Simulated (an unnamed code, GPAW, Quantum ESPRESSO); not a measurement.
# Monolayer MgCl2: surface electronic structure, part 6 of 8

Wanted: the bands by layer, the work function or ionisation potential, and valence spectra of monolayer MgCl2.

unnamed code, Quantum ESPRESSO 7.5 and GPAW 26.7.0; DFT, LDA, plane-wave PAW, default files, scalar-relativistic (the session's first sound run).

So far. Step 2 (The crystal that the slab is cut from): At this lattice the functional leaves a pressure of -3.1 GPa, which narrows the bands against the functional's own equilibrium. Step 4 (Layer-resolved bands, DOS and potential): The largest force component on a free atom is 0.078 eV/Å. The relaxation held a dispersion term that this run leaves out, so the two needn't agree; the term doesn't enter the levels.

## Step 8: Quantum ESPRESSO: bands

Level of this step: DFT, LDA, plane waves, ultrasoft GBRV pseudopotentials, scalar-relativistic (Quantum ESPRESSO).

The bands are solved at chosen points on the fixed potential, and their plane-wave coefficients give each state's share by layer.

File bands.in:

```
&control
  calculation = 'bands'
  prefix = 'pes'
  outdir = './tmp'
  pseudo_dir = './pp'
  verbosity = 'high'
/
&system
  ibrav = 0
  nat = 6
  ntyp = 2
  ecutwfc = 40.0
  ecutrho = 200.0
  occupations = 'smearing'
  nbnd = 34
  smearing = 'fd'
  degauss = 0.00147
/
&electrons
  conv_thr = 3.6e-08
  mixing_beta = 0.3
  electron_maxstep = 120
  mixing_mode = 'local-TF'
  diago_full_acc = .true.
/
ATOMIC_SPECIES
Cl 35.4500 cl_lda_v1.4.uspp.F.UPF
Mg 24.3050 mg_lda_v1.4.uspp.F.UPF
CELL_PARAMETERS angstrom
 6.058624643 0.000000000 0.000000000
 0.000000000 3.454654416 0.000000000
 0.000000000 0.000000000 18.554065330
ATOMIC_POSITIONS crystal
Cl 0.250000000 -0.000000000 0.595045961
Cl 0.750000000 0.500000000 0.560539409
Mg 0.500000000 0.000000000 0.500000000
Mg -0.000000000 0.000000000 0.500000000
Cl 0.250000000 0.500000000 0.439460591
Cl 0.750000000 -0.000000000 0.404954039
K_POINTS crystal
48
 0.50000000 0.00000000 0.00000000 1
 0.43750000 0.00000000 0.00000000 1
 0.37500000 0.00000000 0.00000000 1
 0.31250000 0.00000000 0.00000000 1
 0.25000000 0.00000000 0.00000000 1
 0.18750000 0.00000000 0.00000000 1
 ! [... 40 more points ...]
 0.50000000 0.06250000 0.00000000 1
 0.50000000 0.03125000 0.00000000 1
```

Run with:

```
$ OMP_NUM_THREADS=1 mpirun -n 4 pw.x -nk 4 -in bands.in > bands.out
```

Output:

```text
[banner, memory and clock lines left out]
Program PWSCF v.7.5 starts

          URL

     Atomic positions and unit cell read from directory:
     ./tmp/pes.save/

     Message from routine setup:
     using ibrav=0 with symmetry is DISCOURAGED, use correct ibrav instead

     G-vector sticks info

     bravais-lattice index     =            0
     lattice parameter (alat)  =      11.4491  a.u.
     unit-cell volume          =    2620.6821 (a.u.)^3
     number of atoms/cell      =            6
     number of atomic types    =            2
     number of electrons       =        48.00
     number of Kohn-Sham states=           34
     kinetic-energy cutoff     =      40.0000  Ry
     charge density cutoff     =     200.0000  Ry
     Exchange-correlation=  SLA  PZ   NOGX NOGC
                           (   1   1   0   0   0   0   0)

     celldm(1)=  11.449141  celldm(2)=   0.000000  celldm(3)=   0.000000
     celldm(4)=   0.000000  celldm(5)=   0.000000  celldm(6)=   0.000000

     crystal axes: (cart. coord. in units of alat)
               a(1) = (   1.000000   0.000000   0.000000 )
               a(2) = (   0.000000   0.570204   0.000000 )
               a(3) = (   0.000000   0.000000   3.062422 )

     reciprocal axes: (cart. coord. in units 2 pi/alat)
               b(1) = (  1.000000  0.000000  0.000000 )
               b(2) = (  0.000000  1.753757  0.000000 )
               b(3) = (  0.000000  0.000000  0.326539 )

     PseudoPot. # 1 for Cl read from file:
     ./pp/cl_lda_v1.4.uspp.F.UPF
     Pseudo is Ultrasoft + core correction, Zval =  7.0
     Generated by new atomic code, or converted to UPF format
     Using radial grid of  909 points,  6 beta functions with:
                l(1) =   0
                l(2) =   0
                l(3) =   1
                l(4) =   1
                l(5) =   2
                l(6) =   2
     Q(r) pseudized with  8 coefficients,  rinner =    1.300   1.300   1.300
                                                       1.300   1.300

     PseudoPot. # 2 for Mg read from file:
     ./pp/mg_lda_v1.4.uspp.F.UPF
     Pseudo is Ultrasoft, Zval = 10.0
     Generated by new atomic code, or converted to UPF format
     Using radial grid of  821 points,  7 beta functions with:
                l(1) =   0
                l(2) =   0
                l(3) =   0
                l(4) =   1
                l(5) =   1
                l(6) =   2
                l(7) =   2
     Q(r) pseudized with  8 coefficients,  rinner =    1.200   1.200   1.200
                                                       1.200   1.200

     atomic species   valence    mass     pseudopotential
     Cl                7.00    35.45000     Cl( 1.00)
     Mg               10.00    24.30500     Mg( 1.00)

      8 Sym. Ops., with inversion, found ( 4 have fractional translation)

                                    s                        frac. trans.

      isym =  1     identity

 cryst.   s( 1) = (     1          0          0      )
                  (     0          1          0      )
                  (     0          0          1      )

 cart.    s( 1) = (  1.0000000  0.0000000  0.0000000 )
                  (  0.0000000  1.0000000  0.0000000 )
                  (  0.0000000  0.0000000  1.0000000 )

      isym =  2     180 deg rotation - cart. axis [0,0,1]

 cryst.   s( 2) = (    -1          0          0      )    f =(  0.5000000 )
                  (     0         -1          0      )       (  0.0000000 )
                  (     0          0          1      )       (  0.0000000 )

 cart.    s( 2) = ( -1.0000000  0.0000000  0.0000000 )    f =(  0.5000000 )
                  (  0.0000000 -1.0000000  0.0000000 )       (  0.0000000 )
                  (  0.0000000  0.0000000  1.0000000 )       (  0.0000000 )

      isym =  3     180 deg rotation - cart. axis [0,1,0]

 cryst.   s( 3) = (    -1          0          0      )
                  (     0          1          0      )
                  (     0          0         -1      )

 cart.    s( 3) = ( -1.0000000  0.0000000  0.0000000 )
                  (  0.0000000  1.0000000  0.0000000 )
                  (  0.0000000  0.0000000 -1.0000000 )

      isym =  4     180 deg rotation - cart. axis [1,0,0]

 cryst.   s( 4) = (     1          0          0      )    f =( -0.5000000 )
                  (     0         -1          0      )       (  0.0000000 )
                  (     0          0         -1      )       (  0.0000000 )

 cart.    s( 4) = (  1.0000000  0.0000000  0.0000000 )    f =( -0.5000000 )
                  (  0.0000000 -1.0000000  0.0000000 )       (  0.0000000 )
                  (  0.0000000  0.0000000 -1.0000000 )       (  0.0000000 )

      isym =  5     inversion

 cryst.   s( 5) = (    -1          0          0      )
                  (     0         -1          0      )
                  (     0          0         -1      )

 cart.    s( 5) = ( -1.0000000  0.0000000  0.0000000 )
                  (  0.0000000 -1.0000000  0.0000000 )
                  (  0.0000000  0.0000000 -1.0000000 )

      isym =  6     inv. 180 deg rotation - cart. axis [0,0,1]

 cryst.   s( 6) = (     1          0          0      )    f =( -0.5000000 )
                  (     0          1          0      )       (  0.0000000 )
                  (     0          0         -1      )       (  0.0000000 )

 cart.    s( 6) = (  1.0000000  0.0000000  0.0000000 )    f =( -0.5000000 )
                  (  0.0000000  1.0000000  0.0000000 )       (  0.0000000 )
                  (  0.0000000  0.0000000 -1.0000000 )       (  0.0000000 )

      isym =  7     inv. 180 deg rotation - cart. axis [0,1,0]

 cryst.   s( 7) = (     1          0          0      )
                  (     0         -1          0      )
                  (     0          0          1      )

 cart.    s( 7) = (  1.0000000  0.0000000  0.0000000 )
                  (  0.0000000 -1.0000000  0.0000000 )
                  (  0.0000000  0.0000000  1.0000000 )

      isym =  8     inv. 180 deg rotation - cart. axis [1,0,0]

 cryst.   s( 8) = (    -1          0          0      )    f =(  0.5000000 )
                  (     0          1          0      )       (  0.0000000 )
                  (     0          0          1      )       (  0.0000000 )

 cart.    s( 8) = ( -1.0000000  0.0000000  0.0000000 )    f =(  0.5000000 )
                  (  0.0000000  1.0000000  0.0000000 )       (  0.0000000 )
                  (  0.0000000  0.0000000  1.0000000 )       (  0.0000000 )

   Cartesian axes

     site n.     atom                  positions (alat units)
         1        Cl     tau(   1) = (   0.2500000   0.0000000   1.8222818  )
         2        Cl     tau(   2) = (   0.7500000   0.2851022   1.7166082  )
[...]
k(    3) = (   0.3750000   0.0000000   0.0000000), wk =   0.0416667
        k(    4) = (   0.3125000   0.0000000   0.0000000), wk =   0.0416667
        k(    5) = (   0.2500000   0.0000000   0.0000000), wk =   0.0416667
        k(    6) = (   0.1875000   0.0000000   0.0000000), wk =   0.0416667
        k(    7) = (   0.1250000   0.0000000   0.0000000), wk =   0.0416667
        k(    8) = (   0.0625000   0.0000000   0.0000000), wk =   0.0416667
        k(    9) = (   0.0000000   0.0000000   0.0000000), wk =   0.0416667
        k(   10) = (   0.0000000   0.0548049   0.0000000), wk =   0.0416667
        k(   11) = (   0.0000000   0.1096098   0.0000000), wk =   0.0416667
        k(   12) = (   0.0000000   0.1644147   0.0000000), wk =   0.0416667
        k(   13) = (   0.0000000   0.2192196   0.0000000), wk =   0.0416667
        k(   14) = (   0.0000000   0.2740245   0.0000000), wk =   0.0416667
        k(   15) = (   0.0000000   0.3288295   0.0000000), wk =   0.0416667
        k(   16) = (   0.0000000   0.3836344   0.0000000), wk =   0.0416667
[...]
cryst. coord.
[...]
k(   41) = (   0.5000000   0.2500000   0.0000000), wk =   0.0416667
        k(   42) = (   0.5000000   0.2187500   0.0000000), wk =   0.0416667
        k(   43) = (   0.5000000   0.1875000   0.0000000), wk =   0.0416667
        k(   44) = (   0.5000000   0.1562500   0.0000000), wk =   0.0416667
        k(   45) = (   0.5000000   0.1250000   0.0000000), wk =   0.0416667
        k(   46) = (   0.5000000   0.0937500   0.0000000), wk =   0.0416667
        k(   47) = (   0.5000000   0.0625000   0.0000000), wk =   0.0416667
        k(   48) = (   0.5000000   0.0312500   0.0000000), wk =   0.0416667

     Dense  grid:   125179 G-vectors     FFT dimensions: (  54,  30, 160)

     Smooth grid:    89561 G-vectors     FFT dimensions: (  48,  27, 144)

     The potential is recalculated from file :
     ./tmp/pes.save/charge-density

     negative rho (up, down):  5.620E-02 0.000E+00
     Starting wfcs are   26 randomized atomic wfcs +    8 random wfcs

     Band Structure Calculation
     Davidson diagonalization with overlap

     Computing kpt #:     1  of    12 on this pool

     Computing kpt #:     2  of    12 on this pool

     Computing kpt #:     3  of    12 on this pool

     Computing kpt #:     4  of    12 on this pool

     Computing kpt #:     5  of    12 on this pool

     Computing kpt #:     6  of    12 on this pool

     Computing kpt #:     7  of    12 on this pool

     Computing kpt #:     8  of    12 on this pool

     Computing kpt #:     9  of    12 on this pool

     Computing kpt #:    10  of    12 on this pool

     Computing kpt #:    11  of    12 on this pool

     Computing kpt #:    12  of    12 on this pool

     ethr =  7.50E-11,  avg # of iterations = 62.0

     End of band structure calculation

          k = 0.5000 0.0000 0.0000 ( 11212 PWs)   bands (ev):

   -77.6859 -77.6859 -45.1545 -45.1545 -45.1377 -45.1377 -45.0827 -45.0827
   -18.7408 -18.7408 -17.4225 -17.4225  -8.0720  -8.0720  -7.0385  -7.0385
    -6.2292  -6.2292  -6.1892  -6.1892  -5.3880  -5.3880  -4.1838  -4.1838
     1.6786   1.6786   2.7705   2.7705   3.4955   3.4955   3.8843   3.8843
     4.5618   4.5618

          k = 0.4375 0.0000 0.0000 ( 11201 PWs)   bands (ev):

   -77.6861 -77.6857 -45.1570 -45.1520 -45.1380 -45.1374 -45.0840 -45.0814
   -18.7885 -18.6946 -17.4380 -17.4028  -8.1393  -8.0459  -7.1687  -6.8900
    -6.3529  -6.2165  -6.1635  -6.0663  -5.3925  -5.3800  -4.2016  -4.1619
     1.5827   1.7156   2.6509   2.8774   3.3150   3.6130   3.7775   4.0968
     4.3710   4.7824

          k = 0.3750 0.0000 0.0000 ( 11197 PWs)   bands (ev):

   -77.6863 -77.6854 -45.1595 -45.1497 -45.1383 -45.1371 -45.0852 -45.0800
   -18.8355 -18.6521 -17.4485 -17.3805  -8.2546  -8.0413  -7.2370  -6.8538
    -6.3248  -6.2439  -6.1404  -5.9055  -5.3912  -5.3703  -4.2146  -4.1372
     1.4378   1.6978   2.5513   2.8738   3.2342   3.4769   3.9357   4.1644
     4.3957   4.9692

          k = 0.3125 0.0000 0.0000 ( 11207 PWs)   bands (ev):

   -77.6865 -77.6852 -45.1618 -45.1476 -45.1386 -45.1368 -45.0862 -45.0788
   -18.8795 -18.6151 -17.4537 -17.3574  -8.4004  -8.0424  -7.2501  -6.9622
    -6.2702  -6.1310  -6.1207  -5.7648  -5.3804  -5.3597  -4.2228  -4.1113
     1.2586   1.6478   2.4679   2.7429   3.2514   3.3358   4.0690   4.0778
     4.6408   4.9731

          k = 0.2500 0.0000 0.0000 ( 11207 PWs)   bands (ev):

[...]
4.8789   4.9463

          k = 0.1875 0.0000 0.0000 ( 11227 PWs)   bands (ev):

[...]
4.9523   5.0882

          k = 0.1250 0.0000 0.0000 ( 11229 PWs)   bands (ev):

[...]
4.9579   5.2283

          k = 0.0625 0.0000 0.0000 ( 11259 PWs)   bands (ev):

[...]
4.9565   5.1649

          k = 0.0000 0.0000 0.0000 ( 11265 PWs)   bands (ev):

[...]
4.9550   5.1432

          k = 0.0000 0.0548 0.0000 ( 11237 PWs)   bands (ev):

[...]
4.9581   5.0836

          k = 0.0000 0.1096 0.0000 ( 11255 PWs)   bands (ev):

[...]
4.9228   4.9666

          k = 0.0000 0.1644 0.0000 ( 11245 PWs)   bands (ev):

[...]
4.7001   4.9785

          k = 0.0000 0.2192 0.0000 ( 11237 PWs)   bands (ev):

[...]
4.4532   4.9911

          k = 0.0000 0.2740 0.0000 ( 11221 PWs)   bands (ev):

[...]
4.2943   4.8621

          k = 0.0000 0.3288 0.0000 ( 11235 PWs)   bands (ev):

[...]
k = 0.0000 0.3836 0.0000 ( 11219 PWs)   bands (ev):

[...]
k = 0.5000 0.4384 0.0000 ( 11166 PWs)   bands (ev):

[...]
4.9190   4.9190

          k = 0.5000 0.3836 0.0000 ( 11164 PWs)   bands (ev):

[...]
4.7373   4.7373

          k = 0.5000 0.3288 0.0000 ( 11176 PWs)   bands (ev):

[...]
4.6100   4.6100

          k = 0.5000 0.2740 0.0000 ( 11188 PWs)   bands (ev):

[...]
4.5991   4.5991

          k = 0.5000 0.2192 0.0000 ( 11192 PWs)   bands (ev):

[...]
4.6790   4.6790

          k = 0.5000 0.1644 0.0000 ( 11220 PWs)   bands (ev):

[...]
4.6765   4.6765

          k = 0.5000 0.1096 0.0000 ( 11212 PWs)   bands (ev):

   -77.6859 -77.6859 -45.1545 -45.1545 -45.1380 -45.1380 -45.0827 -45.0827
   -18.7254 -18.7254 -17.4139 -17.4139  -8.0616  -8.0616  -7.0186  -7.0186
    -6.5135  -6.5135  -6.0077  -6.0077  -5.3920  -5.3920  -4.2558  -4.2558
     1.8083   1.8083   2.8145   2.8145   3.5546   3.5546   3.8901   3.8901
     4.6170   4.6170

          k = 0.5000 0.0548 0.0000 ( 11222 PWs)   bands (ev):

   -77.6859 -77.6859 -45.1545 -45.1545 -45.1378 -45.1378 -45.0827 -45.0827
   -18.7369 -18.7369 -17.4203 -17.4203  -8.0693  -8.0693  -7.0335  -7.0335
    -6.3489  -6.3489  -6.0959  -6.0959  -5.3888  -5.3888  -4.2023  -4.2023
     1.7127   1.7127   2.7809   2.7809   3.5111   3.5111   3.8861   3.8861
     4.5759   4.5759

     XML data file, pseudopotentials, collected wavefunctions

```

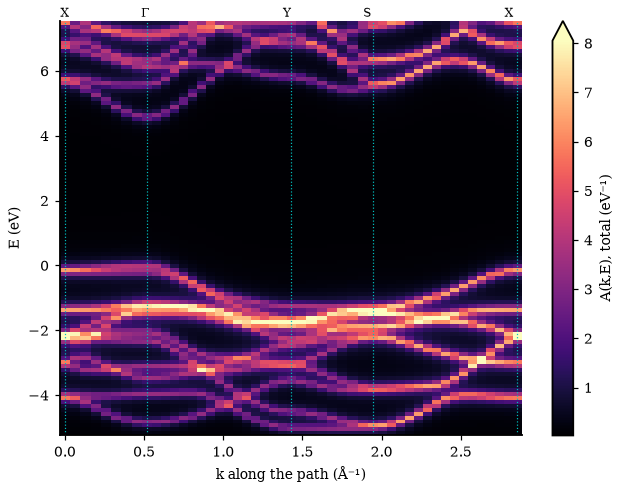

A(k,E), total over k along the path and E. Zero: valence-band maximum.

Peaks of A(k,E) at the labelled points: for each region the eleven nearest the zero at most, each over 6 % of that point's highest, and the highest may be left out; weight and spread sum the levels within three half widths or 0.3 eV, so near peaks share levels. Peaks of the spectral function, the first 40 of 115 rows:

| point | weight on | E (eV) | A (1/eV) | weight near the peak | rms spread of levels (eV) |
| --- | --- | --- | --- | --- | --- |
| X | total | -4.04 | 6.477 | 2 | 0 |
| X | total | -3 | 6.621 | 2 | 0 |
| X | total | -2.18 | 12.45 | 4 | 0.02 |
| X | total | -1.36 | 6.62 | 2 | 0 |
| X | total | -0.16 | 6.411 | 2 | 0 |
| X | total | 5.72 | 6.41 | 2 | 0 |
| X | total | 6.8 | 6.587 | 2 | 0 |
| X | total | 7.52 | 6.85 | 2 | 0 |
| X | top | -4.04 | 1.598 | 0.491 | 0 |
| X | top | -3 | 1.842 | 0.554 | 0 |
| X | top | -2.18 | 3.874 | 1.24 | 0.019 |
| X | top | -1.36 | 2.264 | 0.685 | 0 |
| X | top | -0.16 | 2.862 | 0.897 | 0 |
| X | top | 5.72 | 1.281 | 0.397 | 0 |
| X | top | 6.8 | 1.474 | 0.44 | 0 |
| X | top | 7.52 | 2.39 | 0.695 | 0 |
| X | middle | -4.04 | 1.698 | 0.528 | 0 |
| X | middle | -3 | 1.308 | 0.401 | 0 |
| X | middle | -2.16 | 1.251 | 0.392 | 0.016 |
| X | middle | -1.36 | 0.85 | 0.259 | 0 |
| X | middle | 5.72 | 2.066 | 0.647 | 0 |
| X | middle | 6.8 | 2.3 | 0.713 | 0 |
| X | middle | 7.52 | 0.841 | 0.248 | 0 |
| Γ | total | -4.84 | 3.272 | 1 | 0 |
| Γ | total | -3.96 | 3.404 | 1 | 0 |
| Γ | total | -3.44 | 3.65 | 1 | 0 |
| Γ | total | -3.12 | 3.594 | 1 | 0 |
| Γ | total | -2.3 | 3.827 | 2 | 0.132 |
| Γ | total | -2.04 | 3.902 | 2 | 0.132 |
| Γ | total | -1.22 | 7.837 | 4 | 0.119 |
| Γ | total | -0.18 | 4.009 | 2 | 0.097 |
| Γ | total | -0.02 | 3.959 | 2 | 0.097 |
| Γ | total | 4.6 | 3.258 | 1 | 0 |
| Γ | total | 5.6 | 3.422 | 1 | 0 |
| Γ | top | -4.84 | 0.778 | 0.236 | 0 |
| Γ | top | -3.96 | 0.965 | 0.282 | 0 |
| Γ | top | -3.44 | 1.165 | 0.325 | 0 |
| Γ | top | -3.12 | 1.025 | 0.282 | 0 |
| Γ | top | -2.3 | 0.901 | 0.456 | 0.132 |
| Γ | top | -2.04 | 0.925 | 0.456 | 0.132 |

Levels are drawn here with a half width of 0.1 eV, so heights of A(k,E) don't compare between steps with other widths.

[end of part 6 of 8]

[Logs are printed without paths, hosts, clocks, repeated set-up lines and the standing remarks that a program may print on its own settings, such as how far it seeks lower states.]

[Hosts, paths, dates, database ids (printed as entryN), source tags and the programs' standing remarks are cut or masked in the printed files.]

[Maps of the electrostatic potential energy from the unnamed code leave out the sawtooth potential of an applied field or a dipole correction, so their vacuum need not be flat; work functions include it.]
